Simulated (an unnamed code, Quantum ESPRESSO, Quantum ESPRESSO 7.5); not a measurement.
# Tuning the work function of Ir(111)

Wanted: work-function changes of Ir(111) along a row of adsorbates.

Main program and level: Quantum ESPRESSO 7.5; plane-wave DFT, LDA, GBRV ultrasoft pseudopotentials (geometry by the unnamed code with PAW datasets; geometry under PBE).

The experiments to compare with:

“Anisotropic work function of elemental crystals” (2019, arxiv:1902.07811) quotes from earlier work for Ir (clean (111) face): work function (clean (111) face) 5.78 eV.

**1. Set-up**

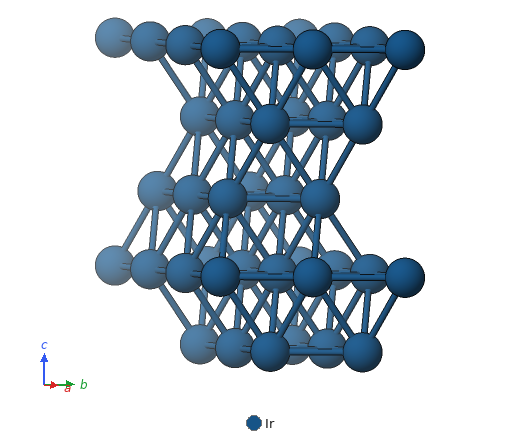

Start, viewed from the side, with the c axis up; iridium blue. 3×2×1 cells are drawn. Some periodic images of atoms are drawn too.

The cell holds 5 atoms: 5 Ir. Cell: a = 2.715 Å, b = 2.715 Å, c = 24.868 Å, α = 90.0°, β = 90.0°, γ = 60.0°. It derives from Ir. Vacuum lies along c.

This is the clean slab. Each overlayer is one atom a surface cell, set on the fcc site and held there by symmetry.

**2. Relaxation with the unnamed code, clean face**

A relaxation in the unnamed code fixes the structure of this slab for the runs on it.

File input.yaml:

```yaml
crystal:
  lattice:
    - [2.7152900398, 0.0, 0.0]
    - [1.3576450199, 2.3515101531, 0.0]
    - [0.0, 0.0, 24.8681001348]
  atoms:
    - { symbol: Ir, position: [0.6666666667, 0.6666666667, 0.3216972731] }
    - { symbol: Ir, position: [0.0, 0.0, 0.4108486365] }
    - { symbol: Ir, position: [0.3333333333, 0.3333333333, 0.5] }
    - { symbol: Ir, position: [0.6666666667, 0.6666666667, 0.5891513635] }
    - { symbol: Ir, position: [0.0, 0.0, 0.6783027269] }
kpoints:
  mp_grid: { grid: [12, 12, 1] }
hamiltonian:
  xc: pbe
scf:
  occupations: { method: fermi_dirac, width: 0.1 }
  convergence: { dr2_threshold: 1.0e-08 }
efield:
  axis: 3
  dipole_correction: true
  ramp_position: 0.97
  ramp_width: 0.04
relax:
  f_tol: 0.01
  constraints: [{ sites: [0, 1, 2] }]
output:
  write_potential: true
  write_density: true
  volumetric_format: npy
```

Launch:

```bash
$ dft run input.yaml --threads 4 --pin off --max-ram 8192MiB --backend cpu --events-out ev --progress --plain --runs-dir out
```

Numbers of over 12 decimals in the logs are rounded to 6 here.

The log of the run:

```text
Engine: dft, aarch64-unknown-linux-gnu
Pseudopotentials: kind: paw
Pseudopotential: Ir, paw, valence charge 17, recommended cutoff 420 eV (normal), Ir.paw
Functional definition: PBE
  parameter kappa = 0.804
  parameter beta = 0.066725
  exchange = pbe_x(kappa = kappa, mu = beta*pi^2/3)
  correlation = pbe_c(beta = beta)
Crystal: 5 atoms, lattice volume = 158.784 Å³
Basis set: ecut = 420 eV, 3125 PW (Γ), exchange–correlation on 40×40×360 points (8 copies of the dense FFT grid, shifted against one another)
Bands: 51, of which v1, the nominal top of the filled ones, is band 43 counted from 1 (42 counted from 0)
Symmetry: 6 space group operations
k-points: 19 of 144 (time reversal used)
Non-local potential: Ir, projectors of the file, l = 0: 3, l = 1: 2, l = 2: 2, l = 3: 1
PAW form: soft (Blöchl's): semilocal exchange-correlation on the pseudo side does not see the compensation charge
PAW one-centre angular grid: Ir, 590 points (default); XC on 64 Gauss nodes
Initial density: superposition of atomic densities (neutral atoms: chi_scale 0, normalization atom), corrected by the library's trained network
Initial wavefunctions: pseudopotential atomic-orbital guess
Functional: x = pbe(κ = 0.804, μ = 0.219515), c = pbe(β = 0.066725)
SCF iter   1: F=—  HF=-59674.840304 eV  |F-HF|=—  |Δ(HF+E_count)|=         —  Δρ=8.79e-3  dr2=1.38e0  ethr=1.77e-3  p=-0.000 e·Å  D=-3.48e-4 V/Å  ΔV_dip=0.01 eV  dr2_dipole=3.05e-4  V_vac-E_F(+/−)=5.21/5.20 eV  ⟨swp⟩=8.1  Hψ=4360  notcnv=0  defer=4
efield: sawtooth ramp at fractional position 0.9700 (set: `efield.ramp_position`, or a place that a band, a saddle search or an elastic batch's reference lends), width 0.0400; the density the first Hamiltonian is built on has a dipole p = -0.000 e·Å; the dipole correction subtracts the counter field D = -3.48e-4 V/Å, which shifts the + side's vacuum level by +0.01 eV against the − side's; the planar-averaged density in the ramp window peaks in size at 4.2e-5 e/Å³
preconditioner: auto → LDOS  [metal: Δε(μ)=0.009 eV  Ē_g=6.310 eV  σ=0.100 eV  W_gap=0.02  n_scr=18 (ndim 8)  ℏωp=19.8 eV  f_vac=0.501  D(μ)=5.38/eV (n_scr^D=18)  β→1.0]
SCF iter   2: F=—  HF=-59674.824345 eV  |F-HF|=—  |Δ(HF+E_count)|=   1.60e-2  Δρ=3.40e-3  dr2=6.76e-2  ethr=1.62e-3  p=0.000 e·Å  D=5.13e-5 V/Å  ΔV_dip=-0.00 eV  dr2_dipole=1.12e-5  V_vac-E_F(+/−)=5.47/5.47 eV  ⟨swp⟩=1.5  Hψ=1130  notcnv=0  defer=8
SCF iter   3: F=—  HF=-59674.820576 eV  |F-HF|=—  |Δ(HF+E_count)|=   3.77e-3  Δρ=1.12e-3  dr2=6.49e-3  ethr=7.95e-5  p=-0.000 e·Å  D=-3.54e-5 V/Å  ΔV_dip=0.00 eV  dr2_dipole=7.47e-8  V_vac-E_F(+/−)=5.51/5.51 eV  ⟨swp⟩=1.8  Hψ=1231  notcnv=0  defer=9
SCF iter   4: F=—  HF=-59674.820117 eV  |F-HF|=—  |Δ(HF+E_count)|=   4.59e-4  Δρ=1.53e-4  dr2=2.38e-4  ethr=7.63e-6  p=-0.000 e·Å  D=-1.38e-5 V/Å  ΔV_dip=0.00 eV  dr2_dipole=1.02e-6  V_vac-E_F(+/−)=5.51/5.51 eV  ⟨swp⟩=1.8  Hψ=1290  notcnv=0  defer=9
SCF iter   5: F=—  HF=-59674.820121 eV  |F-HF|=—  |Δ(HF+E_count)|=   4.49e-6  Δρ=4.55e-5  dr2=4.17e-6  ethr=2.80e-7  p=-0.000 e·Å  D=-4.59e-6 V/Å  ΔV_dip=0.00 eV  dr2_dipole=2.85e-8  V_vac-E_F(+/−)=5.52/5.52 eV  ⟨swp⟩=2.4  Hψ=1580  notcnv=0  defer=9
SCF iter   6: F=—  HF=-59674.820113 eV  |F-HF|=—  |Δ(HF+E_count)|=   7.74e-6  Δρ=1.76e-5  dr2=1.35e-6  ethr=4.91e-9  p=-0.000 e·Å  D=-5.12e-6 V/Å  ΔV_dip=0.00 eV  dr2_dipole=1.28e-8  V_vac-E_F(+/−)=5.52/5.52 eV  ⟨swp⟩=3.2  Hψ=2153  notcnv=0  defer=9
SCF iter   7: F=—  HF=-59674.820114 eV  |F-HF|=—  |Δ(HF+E_count)|=   2.94e-7  Δρ=7.78e-6  dr2=1.74e-7  ethr=1.59e-9  p=-0.000 e·Å  D=-2.59e-6 V/Å  ΔV_dip=0.00 eV  dr2_dipole=3.57e-9  V_vac-E_F(+/−)=5.52/5.52 eV  ⟨swp⟩=2.2  Hψ=1416  notcnv=0  defer=9
SCF iter   8: F=-59674.820114 eV  HF=-59674.820114 eV  |F-HF|=4.75e-8  |Δ(HF+E_count)|=   2.94e-8  Δρ=1.97e-6  dr2=8.50e-9  ethr=1.18e-11  p=-0.000 e·Å  D=-1.05e-6 V/Å  ΔV_dip=0.00 eV  dr2_dipole=1.62e-11  V_vac-E_F(+/−)=5.53/5.53 eV  ⟨swp⟩=9.2  Hψ=7989  notcnv=0
SCF 1 converged in 8 iterations: F = -59674.820114 eV  dr2 = 8.50e-9
  greatest PAW one-centre occupation: 1.000 electrons in one spin orbital (limit 2), on the Ir atom at site 2 (counted from 0), in its partial waves of l = 0
relax step   1: F+E_penalty+E_count = -59674.82011361 eV  Δ(F+E_penalty+E_count) = +0.000e0 eV  max|allowed force component| = 3.399e-1 eV/Å  Δτ_max = 0.0000 Å  (8 SCF iters, accepted)
Initial density: handed on by an earlier stage of this run
Initial wavefunctions: those handed on with the density
iter 1 solved again at ethr=8.01e-6 eV; its pass at ethr=3.10e-3 eV (dr2=6.81e-3 eV) is discarded
SCF iter   1: F=—  HF=-59674.821089 eV  |F-HF|=—  |Δ(HF+E_count)|=         —  Δρ=2.33e-3  dr2=6.34e-3  ethr=8.01e-6  p=-0.000 e·Å  D=-1.59e-6 V/Å  ΔV_dip=0.00 eV  dr2_dipole=9.18e-4  V_vac-E_F(+/−)=5.52/5.52 eV  ⟨swp⟩=3.0  Hψ=3331  notcnv=0  defer=9
efield: sawtooth ramp at fractional position 0.9700 (set: `efield.ramp_position`, or a place that a band, a saddle search or an elastic batch's reference lends), width 0.0400; the density the first Hamiltonian is built on has a dipole p = -0.000 e·Å; the dipole correction subtracts the counter field D = -1.59e-6 V/Å, which shifts the + side's vacuum level by +0.00 eV against the − side's; the planar-averaged density in the ramp window peaks in size at 3.2e-6 e/Å³
preconditioner: auto → LDOS  [metal: Δε(μ)=0.018 eV  Ē_g=6.303 eV  σ=0.100 eV  W_gap=0.04  n_scr=18 (ndim 8)  ℏωp=19.8 eV  f_vac=0.501  D(μ)=5.22/eV (n_scr^D=18)  β→1.0]
SCF iter   2: F=—  HF=-59674.821936 eV  |F-HF|=—  |Δ(HF+E_count)|=   8.46e-4  Δρ=1.10e-3  dr2=6.34e-3  ethr=7.46e-6  p=0.000 e·Å  D=1.26e-4 V/Å  ΔV_dip=-0.00 eV  dr2_dipole=4.37e-4  V_vac-E_F(+/−)=5.52/5.52 eV  ⟨swp⟩=2.1  Hψ=1572  notcnv=0  defer=9
SCF iter   3: F=—  HF=-59674.820588 eV  |F-HF|=—  |Δ(HF+E_count)|=   1.35e-3  Δρ=3.47e-4  dr2=5.78e-4  ethr=7.46e-6  p=-0.000 e·Å  D=-3.13e-4 V/Å  ΔV_dip=0.01 eV  dr2_dipole=7.89e-5  V_vac-E_F(+/−)=5.53/5.52 eV  ⟨swp⟩=2.2  Hψ=1472  notcnv=0  defer=9
SCF iter   4: F=—  HF=-59674.820492 eV  |F-HF|=—  |Δ(HF+E_count)|=   9.56e-5  Δρ=1.29e-4  dr2=2.08e-5  ethr=6.80e-7  p=-0.000 e·Å  D=-2.62e-4 V/Å  ΔV_dip=0.01 eV  dr2_dipole=5.42e-6  V_vac-E_F(+/−)=5.53/5.52 eV  ⟨swp⟩=3.1  Hψ=1783  notcnv=0  defer=9
SCF iter   5: F=—  HF=-59674.820477 eV  |F-HF|=—  |Δ(HF+E_count)|=   1.51e-5  Δρ=3.52e-5  dr2=7.90e-6  ethr=2.44e-8  p=-0.000 e·Å  D=-3.60e-4 V/Å  ΔV_dip=0.01 eV  dr2_dipole=6.47e-7  V_vac-E_F(+/−)=5.53/5.52 eV  ⟨swp⟩=2.4  Hψ=1585  notcnv=0  defer=9
SCF iter   6: F=—  HF=-59674.820477 eV  |F-HF|=—  |Δ(HF+E_count)|=   2.68e-7  Δρ=6.91e-6  dr2=7.13e-8  ethr=9.29e-9  p=-0.000 e·Å  D=-3.46e-4 V/Å  ΔV_dip=0.01 eV  dr2_dipole=2.03e-9  V_vac-E_F(+/−)=5.53/5.52 eV  ⟨swp⟩=2.3  Hψ=1446  notcnv=0  defer=9
SCF iter   7: F=—  HF=-59674.820477 eV  |F-HF|=—  |Δ(HF+E_count)|=   9.43e-8  Δρ=3.09e-6  dr2=4.33e-8  ethr=1.18e-11  p=-0.000 e·Å  D=-3.52e-4 V/Å  ΔV_dip=0.01 eV  dr2_dipole=9.94e-9  V_vac-E_F(+/−)=5.53/5.52 eV  ⟨swp⟩=11.9  Hψ=8103  notcnv=0
SCF iter   8: F=—  HF=-59674.820477 eV  |F-HF|=—  |Δ(HF+E_count)|=   2.73e-8  Δρ=1.54e-6  dr2=1.71e-8  ethr=5.10e-11  p=-0.000 e·Å  D=-3.55e-4 V/Å  ΔV_dip=0.01 eV  dr2_dipole=7.91e-9  V_vac-E_F(+/−)=5.53/5.52 eV  ⟨swp⟩=2.1  Hψ=1353  notcnv=0  defer=9
SCF iter   9: F=-59674.820477 eV  HF=-59674.820477 eV  |F-HF|=4.11e-9  |Δ(HF+E_count)|=   1.25e-8  Δρ=6.38e-7  dr2=5.29e-9  ethr=1.18e-11  p=-0.000 e·Å  D=-3.56e-4 V/Å  ΔV_dip=0.01 eV  dr2_dipole=1.48e-9  V_vac-E_F(+/−)=5.53/5.52 eV  ⟨swp⟩=10.2  Hψ=6582  notcnv=0
SCF 2 converged in 9 iterations: F = -59674.820477 eV  dr2 = 5.29e-9
relax step   2: F+E_penalty+E_count = -59674.82047700 eV  Δ(F+E_penalty+E_count) = -3.634e-4 eV  max|allowed force component| = 3.070e-1 eV/Å  Δτ_max = 0.0489 Å  (9 SCF iters, accepted)
SCF iter   1: F=—  HF=-59674.823839 eV  |F-HF|=—  |Δ(HF+E_count)|=         —  Δρ=1.25e-3  dr2=1.17e-3  ethr=2.26e-5  p=-0.000 e·Å  D=-3.56e-4 V/Å  ΔV_dip=0.01 eV  dr2_dipole=1.09e-5  V_vac-E_F(+/−)=5.53/5.52 eV  ⟨swp⟩=3.4  Hψ=2345  notcnv=0  defer=9
efield: sawtooth ramp at fractional position 0.9700 (set: `efield.ramp_position`, or a place that a band, a saddle search or an elastic batch's reference lends), width 0.0400; the density the first Hamiltonian is built on has a dipole p = -0.000 e·Å; the dipole correction subtracts the counter field D = -3.56e-4 V/Å, which shifts the + side's vacuum level by +0.01 eV against the − side's; the planar-averaged density in the ramp window peaks in size at 2.4e-6 e/Å³
preconditioner: auto → LDOS  [metal: Δε(μ)=0.018 eV  Ē_g=6.312 eV  σ=0.100 eV  W_gap=0.04  n_scr=18 (ndim 8)  ℏωp=19.8 eV  f_vac=0.501  D(μ)=5.23/eV (n_scr^D=18)  β→1.0]
SCF iter   2: F=—  HF=-59674.824051 eV  |F-HF|=—  |Δ(HF+E_count)|=   2.13e-4  Δρ=5.36e-4  dr2=1.46e-3  ethr=1.38e-6  p=-0.000 e·Å  D=-2.22e-4 V/Å  ΔV_dip=0.01 eV  dr2_dipole=9.55e-5  V_vac-E_F(+/−)=5.53/5.52 eV  ⟨swp⟩=3.1  Hψ=2045  notcnv=0  defer=9
SCF iter   3: F=—  HF=-59674.823788 eV  |F-HF|=—  |Δ(HF+E_count)|=   2.63e-4  Δρ=2.34e-4  dr2=3.75e-4  ethr=1.38e-6  p=0.000 e·Å  D=7.29e-6 V/Å  ΔV_dip=-0.00 eV  dr2_dipole=2.85e-5  V_vac-E_F(+/−)=5.52/5.52 eV  ⟨swp⟩=2.6  Hψ=1627  notcnv=0  defer=9
SCF iter   4: F=—  HF=-59674.823722 eV  |F-HF|=—  |Δ(HF+E_count)|=   6.61e-5  Δρ=3.49e-5  dr2=3.69e-6  ethr=4.41e-7  p=-0.000 e·Å  D=-9.48e-5 V/Å  ΔV_dip=0.00 eV  dr2_dipole=1.33e-11  V_vac-E_F(+/−)=5.52/5.52 eV  ⟨swp⟩=2.5  Hψ=1479  notcnv=0  defer=9
SCF iter   5: F=—  HF=-59674.823706 eV  |F-HF|=—  |Δ(HF+E_count)|=   1.61e-5  Δρ=1.90e-5  dr2=2.53e-6  ethr=4.34e-9  p=-0.000 e·Å  D=-8.56e-5 V/Å  ΔV_dip=0.00 eV  dr2_dipole=8.80e-8  V_vac-E_F(+/−)=5.53/5.52 eV  ⟨swp⟩=3.0  Hψ=2075  notcnv=0  defer=9
SCF iter   6: F=—  HF=-59674.823705 eV  |F-HF|=—  |Δ(HF+E_count)|=   3.38e-7  Δρ=4.42e-6  dr2=1.00e-7  ethr=2.97e-9  p=-0.000 e·Å  D=-1.01e-4 V/Å  ΔV_dip=0.00 eV  dr2_dipole=3.32e-9  V_vac-E_F(+/−)=5.53/5.52 eV  ⟨swp⟩=2.0  Hψ=1376  notcnv=0  defer=9
SCF iter   7: F=-59674.823705 eV  HF=-59674.823705 eV  |F-HF|=1.67e-8  |Δ(HF+E_count)|=   2.30e-8  Δρ=1.57e-6  dr2=8.03e-9  ethr=1.18e-11  p=-0.000 e·Å  D=-1.06e-4 V/Å  ΔV_dip=0.00 eV  dr2_dipole=8.82e-10  V_vac-E_F(+/−)=5.53/5.52 eV  ⟨swp⟩=8.7  Hψ=8178  notcnv=0
SCF 3 converged in 7 iterations: F = -59674.823705 eV  dr2 = 8.03e-9
relax step   3: F+E_penalty+E_count = -59674.82370543 eV  Δ(F+E_penalty+E_count) = -3.228e-3 eV  max|allowed force component| = 7.112e-3 eV/Å  Δτ_max = 0.0259 Å  (7 SCF iters, accepted)
NSCF: frozen V_eff on 19 k-points
the band table was solved once a step of the walk had ended and its energy, with any forces and stress, was formed, with the checks that follow a solve (4719 applications of the Hamiltonian). They found nothing against the state; the energy, forces and stress were not computed again (output.eigenvalues in the input reference)
WARN: The input density's exchange-correlation potential varies sharply where the density is thin. Do not read a vacuum level from v_tot or v_xc, or from such a field of the output density. On a cell that repeats whose density bears no net charge and no dipole along the vacuum's axis use v_es (v_loc + v_h of the components); under efield.dipole_correction with no amplitude use v_es + v_field, which holds any external [...]
SCF converged after 7 iterations
Free energy (F): -59674.823705 eV
Harris-Foulkes:  -59674.823705 eV  (|F-HF|=1.67e-8)
Internal energy: -59674.649240 eV  (E = F + TS)
E sigma→0 (E₀):  -59674.736473 eV
Entropy (-TS):   -0.174465 eV (-34.893 meV/atom)
Fermi energy:    8.392210 eV
Dipole field:    D = -0.000151 V/Å  (p = -0.000132 e·Å, saw-weighted, corrected)
Work function:   Φ+ = 5.5264 eV   Φ− = 5.5226 eV
Levels:          The Fermi level and band energies are counted from a zero that moves with the ramp; work functions are not
--- Per-component energies (eV) ---
  E_band       = -1865.663551
  E_kinetic    = 3109.332531
  E_local      = -138108.085274  (includes V_loc(G=0)·N_el)
  E_nonlocal   = 364.197718
  E_hartree    = 67712.162481
  E_xc         = -1336.674243
  E_vxc        = -1496.105593  (∫ρ·V_xc dr)
  E_paw        = -46116.957222  (= ΣΔE_a)
  E_vpaw       = -1159.332788  (= ΣTr[D̂ρ^β])
  E_aug_tail   = 0.000274  (compensation charges beyond the density's cutoff)
  E_efield     = 0.000000  (sawtooth field / dipole correction)
  E_vefield    = 0.003260  (∫n·V_field dr)
  E_ewald      = 54701.374495
  E_smearing   = -0.174465  (= −TS)
  E_closure    = -0.000000  (closes the sum)
  Σ components = -59674.823705   (vs F -59674.823705, Δ=0.00e0)
--- Forces (eV/Å), atoms counted from 1 ---
  atom   1  Ir    -0.00000000    -0.00000000     0.12874128
  atom   2  Ir    -0.00000000    -0.00000000    -0.30068632
  atom   3  Ir     0.00000000     0.00000000     0.16007546
  atom   4  Ir     0.00000000     0.00000000     0.00479558
  atom   5  Ir    -0.00000000     0.00000000     0.00711217
  max |Σ_I F_I| component: 3.82e-5 eV/Å
--- Band table (eV; the first three rows and the last of 19) ---
  k-point 0: bands = [... 39 lower, 7.2321, 7.2321, 7.3627, 7.3627, 7.9239, 7.9366, 7.9366, 8.5132, ... 4 higher]
  k-point 1: bands = [... 39 lower, 6.8989, 6.9779, 7.2587, 7.3411, 7.4366, 7.6573, 7.9531, 8.4327, ... 4 higher]
  k-point 2: bands = [... 39 lower, 6.2825, 6.5853, 6.8469, 6.9673, 7.4285, 7.8361, 7.9785, 8.7743, ... 4 higher]
  k-point 18: bands = [... 39 lower, 7.2228, 8.4169, 8.4289, 8.8389, 8.9289, 8.9339, 13.8451, 13.8472, ... 4 higher]
--- Relaxed structure (3 steps of the walk, 3 accepted, 0 SCFs on fresh bases) ---
  F+E_penalty+E_count = -59674.82370543 eV   max|allowed force component| = 7.112e-3 eV/Å
  atoms:
    - { symbol: Ir, position: [0.666667, 0.666667, 0.3216972731] }
    - { symbol: Ir, position: [0.0, 0.0, 0.410849] }
    - { symbol: Ir, position: [0.333333, 0.333333, 0.5] }
    - { symbol: Ir, position: [0.666667, 0.666667, 0.590078] }
    - { symbol: Ir, position: [0, 0, 0.678545] }
```

The job ended after 11 s (4 threads of Arm Neoverse V2, shared host; peak memory 0.5 GiB).

Step by step:

| step | energy less that of the first step (eV) | largest force component (eV/Å) |
| --- | --- | --- |
| 1 | 0.0000 | 0.3399 |
| 2 | -0.0004 | 0.3070 |
| 3 | -0.0036 | 0.0071 |

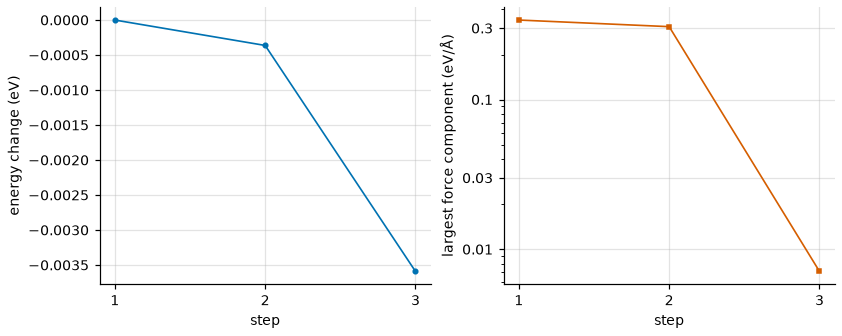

Energy and largest force along the relaxation.

The atoms that moved most (Å):

| atom | dx | dy | dz | length |
| --- | --- | --- | --- | --- |
| Ir4 | 0.000 | 0.000 | 0.023 | 0.023 |
| Ir5 | 0.000 | 0.000 | 0.006 | 0.006 |

The relaxed structure:

```xyz
5
Lattice="2.7153 0.0000 0.0000 1.3576 2.3515 0.0000 0.0000 0.0000 24.8681" Properties=species:S:1:pos:R:3
Ir    2.7153    1.5677    8.0000
Ir    0.0000    0.0000   10.2170
Ir    1.3576    0.7838   12.4341
Ir    2.7153    1.5677   14.6741
Ir    0.0000    0.0000   16.8741
```

 Held were the atoms numbered 1, 2 and 3; the forces quoted are those on the free ones.

This step gave:

```
free energy                     : -59674.8237 eV
energy at zero smearing         : -59674.7365 eV
smearing term TS                : 0.1745 eV
Fermi energy                    : 8.392 eV
symmetry operations             : 6
work function of the upper face : 5.526 eV
work function of the lower face : 5.523 eV
dipole along the normal         : -1.32e-4 e·Å
```

(Continued in part 2 of 7.)

[Logs are printed without paths, hosts, clocks, repeated set-up lines and the standing remarks that a program may print on its own settings, such as how far it seeks lower states.]

[Hosts, paths, dates, database ids (printed as entryN), source tags and the programs' standing remarks are cut or masked in the printed files.]

[Maps of the electrostatic potential energy from the unnamed code leave out the sawtooth potential of an applied field or a dipole correction, so their vacuum need not be flat; planar profiles and work functions include it.]
